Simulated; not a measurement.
## BN: 6 runs along one coordinate

System: BN (R3m, 2 atoms in the cell).
Method: DFT PBE+D3(BJ), scalar-relativistic, plane waves, PAW, PAW set soft_1, no spin polarisation.

The 6 runs differ only in the geometry, by a strain of the cell at fixed fractional positions. Against run 3, the strain is εzz = η. The structure derives from a Materials Project entry.

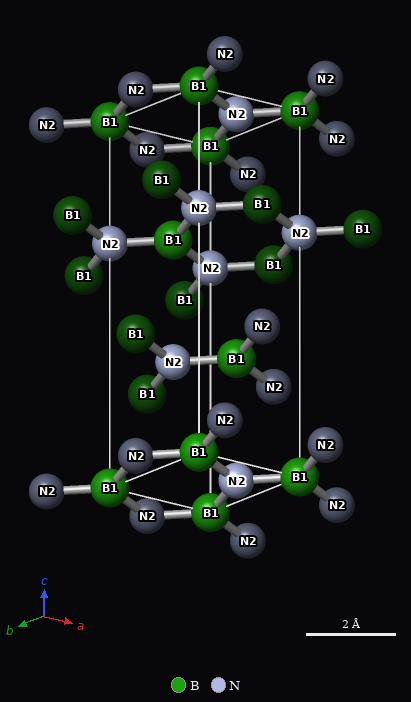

Figure 1. The structure of run 3 (ball-and-stick view of the cell 3 times as large as that of the calculation, set on its symmetry axes, seen at an oblique angle; neighbours outside the cell are drawn fainter; atoms are numbered from 1 in the order of the input).

## Input of run 3
```yaml
crystal:
  lattice:
    - [1.2403, 0.7160875389, 3.2955578494]
    - [-1.2403, 0.7160875389, 3.2955578494]
    - [0.0, -1.4321750778, 3.2955578494]
  atoms:
    - { symbol: B, position: [0.9996948958, 0.9996948958, 0.9996948958] }
    - { symbol: "N", position: [0.3327381042, 0.3327381042, 0.3327381042] }
basis:
  ecutwfc: 520.0
kpoints:
  mp_grid: { grid: [12, 12, 12] }
hamiltonian:
  xc: pbe
  pseudopotentials: { kind: paw, paw: { folder: soft_1 } }
  dispersion: d3bj
scf:
  occupations: { method: gaussian, width: 0.05 }
output:
  forces: true
  stress: true
  eigenvalues: true
```

Command:
```bash
dft run input.yaml --threads 1 --pin off --max-ram 2048MiB --backend cpu --events-out ev --progress --plain --runs-dir out
```

Lattice vectors (Å) and fractional positions of run 3:
```
   1.240300    0.716088    3.295558
  -1.240300    0.716088    3.295558
   0.000000   -1.432175    3.295558
B   0.999695  0.999695  0.999695
N   0.332738  0.332738  0.332738
```

Run 4 differs from it as follows:
```diff
-    - [1.2403, 0.7160875389, 3.2955578494]
-    - [-1.2403, 0.7160875389, 3.2955578494]
-    - [0.0, -1.4321750778, 3.2955578494]
+    - [1.2403, 0.7160875389, 3.3944333333]
+    - [-1.2403, 0.7160875389, 3.3944333333]
+    - [0.0, -1.4321750778, 3.3944333333]
```

## Results, with one run withheld

| run | strain parameter η (%) | free energy per atom, from the lowest run given (meV) | pressure (GPa) | gap on the mesh (eV) |
| --- | --- | --- | --- | --- |
| 1 | −8.9997 | 9.70 | 9.72 | 3.98 |
| 2 | −2.9997 | 0.73 | 8.08 | 4.21 |
| 3 | 0.0000 | 0.00 | 7.55 | 4.29 |
| 4 | 3.0003 | ? | ? | ? |
| 5 | 6.0003 | 2.55 | 6.84 | 4.40 |
| 6 | 9.0003 | 4.95 | 6.60 | 4.45 |

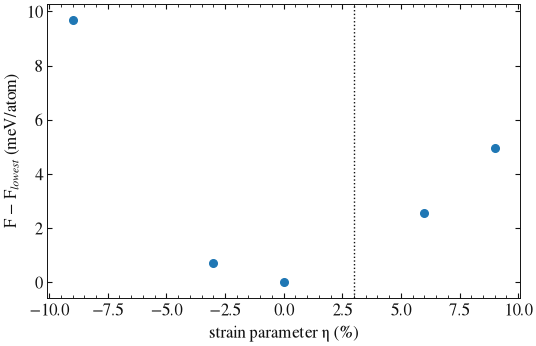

Figure 2. Free energy per atom of the runs given; the dotted line marks run 4.

Fit the runs given and predict run 4.

A cubic polynomial in the coordinate, fitted to the 5 runs given, misses them by at most 0.07 meV per atom. With x = η − 0.6002, it reads F = −0.018754 + 0.12944 x + 0.084687 x² − 0.0035607 x³ (meV per atom). At run 4 it gives 0.73 meV per atom, and the run itself gives 0.77. The fit has its minimum at η = −0.1304 %. The gap on the mesh goes, without turning, from 3.98 eV in run 1 to 4.45 eV in run 6; run 4 has 4.35 eV. These are gaps of this functional on this mesh, which can miss the band edges; they aren't the measured gap.

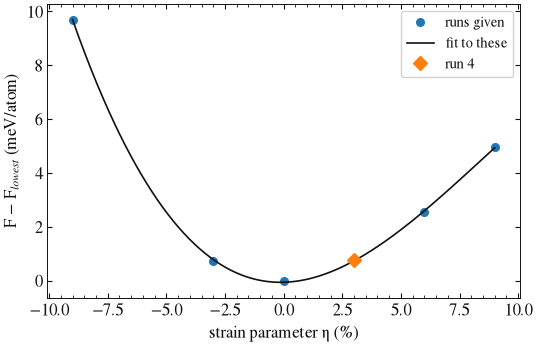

Figure 3. The fit and the withheld run.

## Output, shortened to warnings, some set-up lines, iterations and results (run 4)
```
Basis set: ecut = 520 eV, 505 PW (Γ), FFT grids on a1−a3, a2−a3, a3, exchange–correlation on 40×40×60 points (8 copies of the dense FFT grid, shifted against one another)
Symmetry: 6 space group operations
k-points: 189 of 1728 (time reversal used)
Initial density: superposition of atomic densities (chi_scale 0.1, normalization cell, long waves kept (reshape's long-wave potential 0.01 eV rms))
[...]
SCF iter   1: F=—  HF=-544.124499 eV  |F-HF|=—  |Δ(HF+E_count)|=         —  Δρ=1.50e-1  dr2=4.02e0  ethr=3.10e-3  ⟨swp⟩=4.4  Hψ=10319  notcnv=0
SCF iter   2: F=—  HF=-542.814272 eV  |F-HF|=—  |Δ(HF+E_count)|=    1.31e0  Δρ=7.03e-2  dr2=4.79e-1  ethr=3.10e-3  ⟨swp⟩=3.0  Hψ=5174  notcnv=0
SCF iter   3: F=—  HF=-542.689917 eV  |F-HF|=—  |Δ(HF+E_count)|=   1.24e-1  Δρ=2.33e-2  dr2=5.63e-2  ethr=3.10e-3  ⟨swp⟩=2.2  Hψ=3441  notcnv=0
SCF iter   4: F=—  HF=-542.683491 eV  |F-HF|=—  |Δ(HF+E_count)|=   6.43e-3  Δρ=9.00e-3  dr2=8.39e-3  ethr=7.04e-4  ⟨swp⟩=2.0  Hψ=2759  notcnv=0
SCF iter   5: F=—  HF=-542.682865 eV  |F-HF|=—  |Δ(HF+E_count)|=   6.26e-4  Δρ=1.52e-3  dr2=2.30e-4  ethr=1.05e-4  ⟨swp⟩=2.9  Hψ=2960  notcnv=0
SCF iter   6: F=—  HF=-542.682888 eV  |F-HF|=—  |Δ(HF+E_count)|=   2.26e-5  Δρ=1.76e-4  dr2=3.47e-6  ethr=2.88e-6  ⟨swp⟩=2.0  Hψ=2259  notcnv=0
SCF iter   7: F=—  HF=-542.682886 eV  |F-HF|=—  |Δ(HF+E_count)|=   2.09e-6  Δρ=7.92e-6  dr2=8.98e-9  ethr=1.25e-9  ⟨swp⟩=3.9  Hψ=8553  notcnv=0
SCF iter   8: F=-542.682886 eV  HF=-542.682886 eV  |F-HF|=9.37e-11  |Δ(HF+E_count)|=   2.96e-9  Δρ=1.20e-6  dr2=2.70e-10  ethr=1.12e-10  ⟨swp⟩=2.0  Hψ=4791  notcnv=0
SCF 1 converged in 8 iterations: F = -542.682886 eV  dr2 = 2.70e-10
SCF converged after 8 iterations
Free energy (F): -542.682886 eV
Harris-Foulkes:  -542.682886 eV  (|F-HF|=9.37e-11)
Internal energy: -542.682886 eV  (E = F + TS)
E sigma→0 (E₀):  -542.682886 eV
Fermi energy:    6.827738 eV
--- Per-component energies (eV) ---
  E_band       = -20.147236
  E_kinetic    = 182.798897
  E_local      = -344.115609  (includes V_loc(G=0)·N_el)
  E_nonlocal   = 43.336505
  E_hartree    = 117.857616
  E_xc         = -92.324107
  E_vxc        = -113.886516  (∫ρ·V_xc dr)
  E_paw        = -207.222578  (= ΣΔE_a)
  E_vpaw       = -23.995685  (= ΣTr[D̂ρ^β])
  E_aug_tail   = -0.000034  (compensation charges beyond the density's cutoff)
  E_ewald      = -242.733464
  E_disp       = -0.280111  (pairwise vdW)
  E_smearing   = -0.000000  (= −TS)
  E_closure    = -0.000000  (closes the sum)
  Σ components = -542.682886   (vs F -542.682886, Δ=0.00e0)
--- Forces (eV/Å), atoms counted from 1 ---
  atom   1  B      0.00000000    -0.00000000    -0.01269605
  atom   2  N      0.00000000     0.00000000     0.01274243
  max |Σ_I F_I| component: 4.64e-5 eV/Å
--- Stress (GPa, compression-positive) ---
       11.132786      -0.000000      -0.000000
       -0.000000      11.132786       0.000000
       -0.000000       0.000000      -0.818670
  P = ⅓ Tr σ = 7.1490 GPa (71.490 kbar)
```

Timing: 6 timed runs behind this (PBE+D3(BJ) single point; inputs of 2 atoms) took 3.6 to 4.1 s of wall time each (median 3.9 s), on one thread of Intel Xeon Platinum 8375C (Ice Lake). The hosts were shared, and the program was a development build.
